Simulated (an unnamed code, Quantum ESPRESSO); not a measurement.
# ZrSeS (model structure) sheet: optical absorption

Aim: how much light one layer of ZrSeS (model structure) absorbs, and at which energies. The structure is a model built here, which may or may not match a known phase. The cell is first relaxed with the unnamed code.

Program: Quantum ESPRESSO 7.5. Level of theory: DFT, PBE, plane waves with norm-conserving potentials (PseudoDojo), scalar-relativistic, independent-particle optical response without local fields and without the non-local commutator. Results are calculated unless marked as measured.

**1. The starting structure**

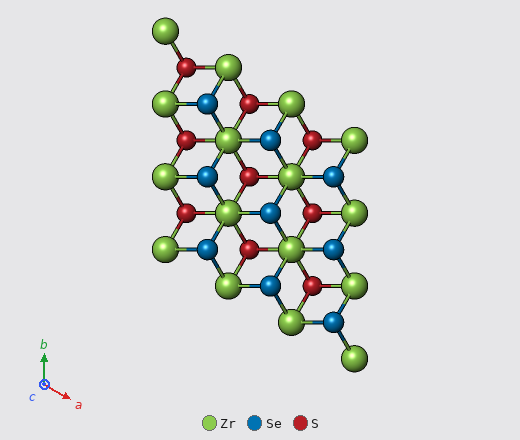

The cell as given, from above (zirconium green, selenium blue, sulfur red). 3×3×1 cells are drawn. Some periodic images of atoms are drawn too.

The cell holds 3 atoms: 1 Zr, 1 Se and 1 S. Its edges and angles: a = 3.611 Å, b = 3.611 Å, c = 29.845 Å, α = 90.0°, β = 90.0°, γ = 120.0°. All Ti replaced by Zr in a single layer of TiSeS. Vacuum lies along c. The height across the vacuum is the one that the program set for its solve, not the one typed.

**2. Relaxation**

The structure was built or cut out here, so it is relaxed before any spectrum is computed.

This step: DFT, PBE, plane-wave PAW, default files, scalar-relativistic, relaxation (unnamed code).

The input, input.yaml:

```yaml
crystal:
  lattice:
    - [3.6105838735, 2.9e-09, 0.0]
    - [-1.8052919393, 3.1268573555, 0.0]
    - [0.0, 0.0, 18.92030911]
  atoms:
    - { symbol: Zr, position: [0.0, 0.0, 0.49288607] }
    - { symbol: Se, position: [0.6666666667, 0.3333333333, 0.57988003] }
    - { symbol: S, position: [0.3333333333, 0.6666666667, 0.42011997] }
  periodic: [true, true, false]
kpoints:
  mp_grid: { grid: [7, 7, 1] }
scf:
  occupations: { method: fermi_dirac, width: 0.05 }
hamiltonian:
  xc: pbe
output:
  forces: true
  stress: true
relax:
  f_tol: 0.02
  max_steps: 50
  cell: {}
```

On the command line:

```sh
> dft run input.yaml --threads 4 --pin off --max-ram 8192MiB --backend cpu --events-out ev --progress --plain --runs-dir out
```

Numbers of over 12 decimals in the logs are rounded to 6 here.

The log of the run:

```text
Warning: crystal.periodic: the lattice vector that does not repeat stood 0.000° off the slab's normal, 18.920 Å along it as the deck builds it. The run solves the slab on a vector along the normal, 29.845 Å long, with every atom where it was (on the deck's vector they left 15.90 Å outside them, and the widest stretch free of ions among them is 1.65 Å). A fractional position that the run reports is one of the run's ce [...]
crystal.periodic: the lattice vector that does not repeat stood 0.000° off the slab's normal, 18.920 Å along it as the deck builds it. The run solves the slab on a vector along the normal, 29.845 Å long, with every atom where it was (on the deck's vector they left 15.90 Å outside them, and the widest stretch free of ions among them is 1.65 Å). A fractional position that the run reports is one of the run's cell, which [...]
Engine: dft, aarch64-unknown-linux-gnu
Pseudopotentials: kind: paw
Pseudopotential: Zr, paw, valence charge 12, recommended cutoff 420 eV (normal), Zr.paw
Pseudopotential: Se, paw, valence charge 16, recommended cutoff 420 eV (normal), Se.paw
Pseudopotential: S, paw, valence charge 6, recommended cutoff 420 eV (normal), S.paw
Functional definition: PBE
  parameter kappa = 0.804
  parameter beta = 0.066725
  exchange = pbe_x(kappa = kappa, mu = beta*pi^2/3)
  correlation = pbe_c(beta = beta)
Crystal: 3 atoms, lattice volume = 336.948 Å³
Basis set: ecut = 420 eV, 6519 PW (Γ), exchange–correlation on 50×50×400 points (8 copies of the dense FFT grid, shifted against one another)
Bands: 21, of which v1, the nominal top of the filled ones, is band 17 counted from 1 (16 counted from 0)
Symmetry: 6 space group operations
Space group: P3m1 (ITA 156), of the structure as read, at distance tolerance 7.0e-5 Å
k-points: 8 of 49 (time reversal used)
Non-local potential: Zr, projectors of the file, l = 0: 3, l = 1: 2, l = 2: 2, l = 3: 2
Non-local potential: Se, projectors of the file, l = 0: 2, l = 1: 2, l = 2: 3, l = 3: 1
Non-local potential: S, projectors of the file, l = 0: 2, l = 1: 2, l = 2: 2
PAW form: soft (Blöchl's): semilocal exchange-correlation on the pseudo side does not see the compensation charge
PAW one-centre angular grid: Zr, 590 points (default); XC on 64 Gauss nodes
PAW one-centre angular grid: Se, 590 points (default); XC on 64 Gauss nodes
PAW one-centre angular grid: S, 110 points (default); XC on 64 Gauss nodes
Initial density: superposition of atomic densities (neutral atoms: chi_scale 0, normalization atom), corrected by the library's trained network
Initial wavefunctions: pseudopotential atomic-orbital guess
Functional: x = pbe(κ = 0.804, μ = 0.219515), c = pbe(β = 0.066725)
SCF iter   1: F=—  HF=-10559.224380 eV  |F-HF|=—  |Δ(HF+E_count)|=         —  Δρ=1.07e-3  dr2=3.43e-2  ethr=1.77e-3  ⟨swp⟩=12.2  Hψ=1252  notcnv=0
preconditioner: auto → none  [insulator: Δε(μ)=0.502 eV  Ē_g=7.877 eV  σ=0.050 eV  W_gap=0.98  n_scr=16 (ndim 8)  ℏωp=8.1 eV  f_vac=0.773  D(μ)=0.04/eV (n_scr^D=0)  ε∞_Penn≈2.1]
SCF iter   2: F=—  HF=-10559.270510 eV  |F-HF|=—  |Δ(HF+E_count)|=   4.61e-2  Δρ=3.42e-3  dr2=5.16e-1  ethr=1.01e-4  ⟨swp⟩=4.5  Hψ=453  notcnv=0
preconditioner: auto → LDOS  [insulator: Δε(μ)=0.310 eV  Ē_g=7.860 eV  σ=0.050 eV  W_gap=0.90  n_scr=16 (ndim 8)  ℏωp=8.1 eV  f_vac=0.773  D(μ)=0.23/eV (n_scr^D=2)  ε∞_Penn≈2.1  β→1.0]
SCF iter   3: F=—  HF=-10559.222001 eV  |F-HF|=—  |Δ(HF+E_count)|=   4.85e-2  Δρ=4.85e-4  dr2=1.99e-3  ethr=1.01e-4  ⟨swp⟩=4.6  Hψ=387  notcnv=0
SCF iter   4: F=—  HF=-10559.221535 eV  |F-HF|=—  |Δ(HF+E_count)|=   4.66e-4  Δρ=1.12e-4  dr2=1.07e-4  ethr=5.85e-6  ⟨swp⟩=3.0  Hψ=343  notcnv=0
SCF iter   5: F=—  HF=-10559.221586 eV  |F-HF|=—  |Δ(HF+E_count)|=   5.03e-5  Δρ=6.25e-5  dr2=6.27e-5  ethr=3.16e-7  ⟨swp⟩=3.1  Hψ=336  notcnv=0
SCF iter   6: F=—  HF=-10559.221540 eV  |F-HF|=—  |Δ(HF+E_count)|=   4.51e-5  Δρ=1.68e-5  dr2=1.45e-6  ethr=1.84e-7  ⟨swp⟩=2.6  Hψ=244  notcnv=0
SCF iter   7: F=—  HF=-10559.221541 eV  |F-HF|=—  |Δ(HF+E_count)|=   4.38e-7  Δρ=6.33e-6  dr2=3.94e-7  ethr=4.26e-9  ⟨swp⟩=3.5  Hψ=398  notcnv=0
SCF iter   8: F=-10559.221541 eV  HF=-10559.221541 eV  |F-HF|=1.05e-8  |Δ(HF+E_count)|=   5.13e-8  Δρ=1.34e-6  dr2=1.65e-8  ethr=2.94e-10  ⟨swp⟩=4.8  Hψ=877  notcnv=0
SCF 1 converged in 8 iterations: F = -10559.221541 eV  dr2 = 1.65e-8
  greatest PAW one-centre occupation: 1.000 electrons in one spin orbital (limit 2), on the Se atom at site 1 (counted from 0), in its partial waves of l = 2
relax step   1: F+E_penalty+E_count = -10559.22154081 eV  Δ(F+E_penalty+E_count) = +0.000e0 eV  max|allowed force component| = 8.375e-1 eV/Å  Δτ_max = 0.0000 Å  P = +5.239 N/m  Ω = 336.948 Å³  fix = [c, alpha, beta]  reactions: c +0.000 N/m  (8 SCF iters, dr2 threshold 1.00e-7 eV, accepted)
Crystal: 3 atoms, lattice volume = 360.221 Å³
Basis set: ecut = 420 eV, 7107 PW (Γ), exchange–correlation on 50×50×400 points (8 copies of the dense FFT grid, shifted against one another)
Initial density: handed on by an earlier stage of this run
Initial wavefunctions: those handed on with the density
iter 1 solved again at ethr=8.10e-4 eV; its pass at ethr=3.10e-3 eV (dr2=2.75e-1 eV) is discarded
SCF iter   1: F=—  HF=-10559.355098 eV  |F-HF|=—  |Δ(HF+E_count)|=         —  Δρ=3.80e-3  dr2=2.80e-1  ethr=8.10e-4  ⟨swp⟩=2.0  Hψ=1238  notcnv=0
preconditioner: auto → none  [insulator: Δε(μ)=0.660 eV  Ē_g=7.519 eV  σ=0.050 eV  W_gap=1.00  n_scr=16 (ndim 8)  ℏωp=7.8 eV  f_vac=0.770  D(μ)=0.01/eV (n_scr^D=0)  ε∞_Penn≈2.1]
SCF iter   2: F=—  HF=-10559.471308 eV  |F-HF|=—  |Δ(HF+E_count)|=   1.16e-1  Δρ=8.04e-3  dr2=1.39e0  ethr=8.10e-4  ⟨swp⟩=4.4  Hψ=383  notcnv=0  recentre
preconditioner: auto → LDOS  [insulator: Δε(μ)=0.143 eV  Ē_g=7.110 eV  σ=0.050 eV  W_gap=0.57  n_scr=16 (ndim 8)  ℏωp=7.8 eV  f_vac=0.769  D(μ)=0.83/eV (n_scr^D=6)  ε∞_Penn≈2.2  β→1.0]
SCF iter   3: F=—  HF=-10559.309339 eV  |F-HF|=—  |Δ(HF+E_count)|=   1.62e-1  Δρ=1.10e-3  dr2=1.90e-2  ethr=8.10e-4  ⟨swp⟩=3.6  Hψ=367  notcnv=0
SCF iter   4: F=—  HF=-10559.306067 eV  |F-HF|=—  |Δ(HF+E_count)|=   3.27e-3  Δρ=2.18e-4  dr2=1.99e-4  ethr=5.58e-5  ⟨swp⟩=2.8  Hψ=317  notcnv=0
SCF iter   5: F=—  HF=-10559.306084 eV  |F-HF|=—  |Δ(HF+E_count)|=   1.70e-5  Δρ=1.20e-4  dr2=3.16e-4  ethr=5.84e-7  ⟨swp⟩=3.2  Hψ=363  notcnv=0
SCF iter   6: F=—  HF=-10559.306058 eV  |F-HF|=—  |Δ(HF+E_count)|=   2.65e-5  Δρ=4.12e-5  dr2=1.10e-5  ethr=5.84e-7  ⟨swp⟩=2.6  Hψ=217  notcnv=0
SCF iter   7: F=—  HF=-10559.306056 eV  |F-HF|=—  |Δ(HF+E_count)|=   1.86e-6  Δρ=1.20e-5  dr2=2.66e-6  ethr=3.22e-8  ⟨swp⟩=3.4  Hψ=324  notcnv=0
SCF iter   8: F=-10559.306056 eV  HF=-10559.306056 eV  |F-HF|=2.95e-8  |Δ(HF+E_count)|=   1.59e-7  Δρ=3.26e-6  dr2=3.74e-8  ethr=8.82e-10  ⟨swp⟩=5.2  Hψ=865  notcnv=0
SCF 2 converged in 8 iterations: F = -10559.306056 eV  dr2 = 3.74e-8
relax step   2: F+E_penalty+E_count = -10559.30605583 eV  Δ(F+E_penalty+E_count) = -8.452e-2 eV  max|allowed force component| = 8.453e-1 eV/Å  Δτ_max = 0.0747 Å  P = -1.029 N/m  Ω = 360.221 Å³  energy of the carried Pulay correction = -5.475e-4 eV  fix = [c, alpha, beta]  reactions: c -0.000 N/m  (8 SCF iters, dr2 threshold 3.00e-7 eV, accepted)
Crystal: 3 atoms, lattice volume = 367.195 Å³
Basis set: ecut = 420 eV, 7215 PW (Γ), exchange–correlation on 50×50×400 points (8 copies of the dense FFT grid, shifted against one another)
iter 1 solved again at ethr=6.31e-5 eV; its pass at ethr=3.10e-3 eV (dr2=2.14e-2 eV) is discarded
SCF iter   1: F=—  HF=-10559.354477 eV  |F-HF|=—  |Δ(HF+E_count)|=         —  Δρ=1.73e-3  dr2=2.57e-2  ethr=6.31e-5  ⟨swp⟩=2.5  Hψ=1279  notcnv=0
preconditioner: auto → none  [insulator: Δε(μ)=0.815 eV  Ē_g=7.439 eV  σ=0.050 eV  W_gap=1.00  n_scr=16 (ndim 8)  ℏωp=7.8 eV  f_vac=0.776  D(μ)=0.00/eV (n_scr^D=0)  ε∞_Penn≈2.1]
SCF iter   2: F=—  HF=-10559.359515 eV  |F-HF|=—  |Δ(HF+E_count)|=   5.04e-3  Δρ=1.83e-3  dr2=6.78e-2  ethr=6.31e-5  ⟨swp⟩=3.9  Hψ=335  notcnv=0  recentre
SCF iter   3: F=—  HF=-10559.351246 eV  |F-HF|=—  |Δ(HF+E_count)|=   8.27e-3  Δρ=9.35e-4  dr2=1.28e-2  ethr=6.31e-5  ⟨swp⟩=3.6  Hψ=311  notcnv=0  defer=1
SCF iter   4: F=—  HF=-10559.349969 eV  |F-HF|=—  |Δ(HF+E_count)|=   1.28e-3  Δρ=5.66e-4  dr2=2.14e-3  ethr=3.75e-5  ⟨swp⟩=2.6  Hψ=256  notcnv=0  defer=1
SCF iter   5: F=—  HF=-10559.349773 eV  |F-HF|=—  |Δ(HF+E_count)|=   1.96e-4  Δρ=1.73e-4  dr2=5.67e-5  ethr=6.29e-6  ⟨swp⟩=2.4  Hψ=237  notcnv=0
SCF iter   6: F=—  HF=-10559.349712 eV  |F-HF|=—  |Δ(HF+E_count)|=   6.06e-5  Δρ=4.22e-5  dr2=1.77e-5  ethr=1.67e-7  ⟨swp⟩=3.4  Hψ=364  notcnv=0
SCF iter   7: F=-10559.349711 eV  HF=-10559.349711 eV  |F-HF|=6.31e-8  |Δ(HF+E_count)|=   1.42e-6  Δρ=1.02e-5  dr2=2.57e-7  ethr=8.82e-10  ⟨swp⟩=6.4  Hψ=937  notcnv=0
SCF 3 converged in 7 iterations: F = -10559.349711 eV  dr2 = 2.57e-7
relax step   3: F+E_penalty+E_count = -10559.34971081 eV  Δ(F+E_penalty+E_count) = -4.365e-2 eV  max|allowed force component| = 8.719e-2 eV/Å  Δτ_max = 0.0939 Å  P = -0.403 N/m  Ω = 367.195 Å³  energy of the carried Pulay correction = -7.045e-4 eV  fix = [c, alpha, beta]  reactions: c -0.000 N/m  (7 SCF iters, dr2 threshold 3.00e-7 eV, accepted)
[...]
relax step   4: F+E_penalty+E_count = -10559.35307771 eV  Δ(F+E_penalty+E_count) = -3.367e-3 eV  max|allowed force component| = 2.583e-2 eV/Å  Δτ_max = 0.0171 Å  P = -0.041 N/m  Ω = 362.811 Å³  energy of the carried Pulay correction = -6.062e-4 eV  fix = [c, alpha, beta]  reactions: c -0.000 N/m  (6 SCF iters, dr2 threshold 3.00e-7 eV, accepted)
[...]
relax step   5: F+E_penalty+E_count = -10559.35314627 eV  Δ(F+E_penalty+E_count) = -6.855e-5 eV  max|allowed force component| = 4.932e-3 eV/Å  Δτ_max = 0.0023 Å  P = +0.006 N/m  Ω = 362.284 Å³  energy of the carried Pulay correction = -5.943e-4 eV  fix = [c, alpha, beta]  reactions: c +0.000 N/m  (6 SCF iters, dr2 threshold 4.17e-8 eV, accepted)
Basis set: ecut = 420 eV, 7131 PW (Γ), exchange–correlation on 54×54×400 points (8 copies of the dense FFT grid, shifted against one another)
Initial wavefunctions: pseudopotential atomic-orbital guess (no wavefunctions were taken with the density)
iter 1 solved again at ethr=9.07e-8 eV; its pass at ethr=3.10e-3 eV (dr2=3.08e-5 eV) is discarded
SCF iter   1: F=—  HF=-10559.344113 eV  |F-HF|=—  |Δ(HF+E_count)|=         —  Δρ=2.96e-4  dr2=8.53e-6  ethr=9.07e-8  ⟨swp⟩=5.9  Hψ=1888  notcnv=0
preconditioner: auto → none  [insulator: Δε(μ)=0.773 eV  Ē_g=7.505 eV  σ=0.050 eV  W_gap=1.00  n_scr=16 (ndim 8)  ℏωp=7.8 eV  f_vac=0.773  D(μ)=0.00/eV (n_scr^D=0)  ε∞_Penn≈2.1]
SCF iter   2: F=—  HF=-10559.350435 eV  |F-HF|=—  |Δ(HF+E_count)|=   6.32e-3  Δρ=1.48e-4  dr2=3.01e-6  ethr=2.51e-8  ⟨swp⟩=3.2  Hψ=293  notcnv=0
SCF iter   3: F=—  HF=-10559.353074 eV  |F-HF|=—  |Δ(HF+E_count)|=   2.64e-3  Δρ=6.02e-5  dr2=1.78e-5  ethr=8.84e-9  ⟨swp⟩=4.2  Hψ=329  notcnv=0  recentre
SCF iter   4: F=—  HF=-10559.353510 eV  |F-HF|=—  |Δ(HF+E_count)|=   4.36e-4  Δρ=3.33e-5  dr2=3.68e-6  ethr=8.84e-9  ⟨swp⟩=2.4  Hψ=225  notcnv=0
SCF iter   5: F=—  HF=-10559.353764 eV  |F-HF|=—  |Δ(HF+E_count)|=   2.54e-4  Δρ=9.59e-6  dr2=2.39e-7  ethr=8.84e-9  ⟨swp⟩=2.5  Hψ=226  notcnv=0
SCF iter   6: F=—  HF=-10559.353795 eV  |F-HF|=—  |Δ(HF+E_count)|=   3.13e-5  Δρ=3.18e-6  dr2=1.62e-8  ethr=7.04e-10  ⟨swp⟩=2.9  Hψ=252  notcnv=0
SCF iter   7: F=—  HF=-10559.353801 eV  |F-HF|=—  |Δ(HF+E_count)|=   6.39e-6  Δρ=9.09e-7  dr2=1.73e-9  ethr=4.78e-11  ⟨swp⟩=3.4  Hψ=300  notcnv=0
SCF iter   8: F=—  HF=-10559.353802 eV  |F-HF|=—  |Δ(HF+E_count)|=   8.72e-7  Δρ=1.13e-7  dr2=5.79e-11  ethr=5.09e-12  ⟨swp⟩=3.5  Hψ=344  notcnv=0
SCF iter   9: F=-10559.353802 eV  HF=-10559.353802 eV  |F-HF|=1.16e-8  |Δ(HF+E_count)|=   2.29e-8  Δρ=4.23e-8  dr2=2.68e-12  ethr=1.00e-12  ⟨swp⟩=9.9  Hψ=1021  notcnv=0
SCF 6 converged in 9 iterations: F = -10559.353802 eV  dr2 = 2.68e-12
relax step   6: F+E_penalty+E_count = -10559.35380227 eV  Δ(F+E_penalty+E_count) = -6.560e-4 eV  max|allowed force component| = 4.954e-3 eV/Å  Δτ_max = 0.0000 Å  P = +0.009 N/m  Ω = 362.284 Å³  fix = [c, alpha, beta]  reactions: c +0.000 N/m  stress off target by 8.91e-3 N/m on what of the cell is left free  SCF on the basis re-selected at this cell (its energy is not comparable with the rows above)  (9 SCF iters)
basis re-selected at this cell: Δ(F+E_penalty+E_count) = -6.560e-4 eV, ΔP = +0.003 N/m vs the last step (what re-selecting the basis moved, of the pressure what is left beyond the Pulay correction that the steps carried, after the strain that the cell walked since its last selection, with what the two solves' SCF thresholds leave and, on support functions, any second-order correction that the steps lacked; it is no measure of the basis error at this ecutwfc). The dense FFT grid was sized anew with the basis: this SCF ran on 27×27×200 points, the steps before it on 25×25×200, so part of this shift can come from that change (see relax.cell in the input reference). [rest of the remark cut]
SCF converged after 9 iterations
Free energy (F): -10559.353802 eV
Harris-Foulkes:  -10559.353802 eV  (|F-HF|=1.16e-8)
Internal energy: -10559.353748 eV  (E = F + TS)
E sigma→0 (E₀):  -10559.353775 eV
Entropy (-TS):   -0.000055 eV (-0.018 meV/atom)
Fermi energy:    -5.512592 eV
--- Per-component energies (eV) ---
  E_band       = -1004.011205
  E_kinetic    = 557.394674
  E_local      = -55217.590431  (includes V_loc(G=0)·N_el)
  E_nonlocal   = -489.772042
  E_hartree    = 27193.945266
  E_xc         = -363.556433
  E_vxc        = -377.133221  (∫ρ·V_xc dr)
  E_paw        = -5464.554110  (= ΣΔE_a)
  E_vpaw       = 135.199739  (= ΣTr[D̂ρ^β])
  E_aug_tail   = -0.000569  (compensation charges beyond the density's cutoff)
  E_ewald      = 23224.779898
  E_smearing   = -0.000055  (= −TS)
  E_closure    = -0.000000  (closes the sum)
  Σ components = -10559.353802   (vs F -10559.353802, Δ=0.00e0)
--- Forces (eV/Å), atoms counted from 1 ---
  atom   1  Zr    -0.00000000     0.00000000     0.00495347
  atom   2  Se     0.00000000     0.00000000    -0.00191521
  atom   3  S     -0.00000000     0.00000000    -0.00303839
  max |Σ_I F_I| component: 1.28e-7 eV/Å
--- 2D stress c σ (N/m, compression-positive) ---
        0.008912      -0.000000      -0.000000
       -0.000000       0.008912      -0.000000
       -0.000000      -0.000000       0.000000
  P = ½ c Tr σ = 0.0089 N/m
--- Relaxed structure (5 steps of the walk, 5 accepted, 1 SCFs on fresh bases) ---
  F+E_penalty+E_count = -10559.35380227 eV   max|allowed force component| = 4.954e-3 eV/Å   (the final SCF, on the basis selected at the relaxed cell)
  cell:  # Å, volume = 362.2838 Å³
    - [3.743866, 3.0301157261432825e-9, 0]
    - [-1.871933, 3.242283, 0]
    - [0, 0, 29.845419]
  atoms:
    - { symbol: Zr, position: [1.8161118356983636e-19, 1.4528894691697132e-19, 0.312668] }
    - { symbol: Se, position: [0.666667, 0.333333, 0.367513] }
    - { symbol: S, position: [0.333333, 0.666667, 0.266225] }
```

Run time: 9.6 s. Hardware: 4 threads of Arm Neoverse V2, shared host; peak memory 0.61 GiB.

With the open boundary the program solves in a cell lengthened to 29.8 Å along the normal; volumes below are of that cell.

Relaxation path:

```csv
step,energy less that of the first step (eV),largest force component (eV/Å),volume (Å³)
1,0.0000,0.8375,336.95
2,-0.0845,0.8453,360.22
3,-0.1282,0.0872,367.20
4,-0.1315,0.0258,362.81
5,-0.1316,0.0049,362.28
6*,-0.1323,0.0050,362.28
```

Relaxation steps marked * repeat the geometry before them on a plane-wave basis chosen anew for their cell, so energy and pressure can jump there.

The run keeps the 6 symmetry operations that it works with, so distortions that break them were not tested.

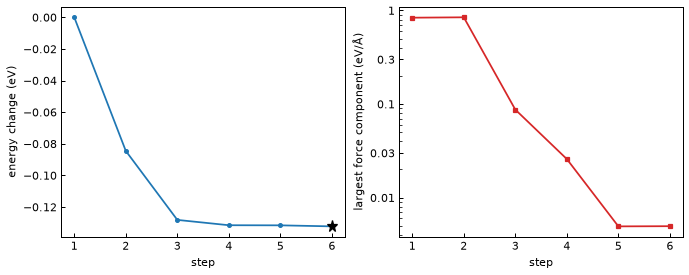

Energy and largest force along the relaxation. Stars mark steps on a basis chosen anew.

```csv
cell as run,before,after,change
a (Å),3.611,3.744,+3.7 %
b (Å),3.611,3.744,+3.7 %
```

Final coordinates:

```cif
data_structure
_symmetry_space_group_name_H-M 'P 1'
_symmetry_Int_Tables_number 1
_cell_length_a 3.7439
_cell_length_b 3.7439
_cell_length_c 29.8454
_cell_angle_alpha 90.000
_cell_angle_beta 90.000
_cell_angle_gamma 120.000
_cell_volume 362.28
loop_
_atom_site_label
_atom_site_type_symbol
_atom_site_fract_x
_atom_site_fract_y
_atom_site_fract_z
_atom_site_occupancy
Zr1 Zr 0.00000 0.00000 0.31267 1
Se2 Se 0.66667 0.33333 0.36751 1
S3 S 0.33333 0.66667 0.26622 1
```

The relaxation ends with a largest force component of 0.0050 eV/Å.

(Continued in part 2 of 4.)

[Machine, clock, banner and «Message from routine» lines are left out of the logs.]

[Logs are printed without paths, hosts, clocks, repeated set-up lines and the standing remarks that a program may print on its own settings, such as how far it seeks lower states.]

[Hosts, paths, dates, database ids (printed as entryN), source tags and the programs' standing remarks are cut or masked in the printed files.]
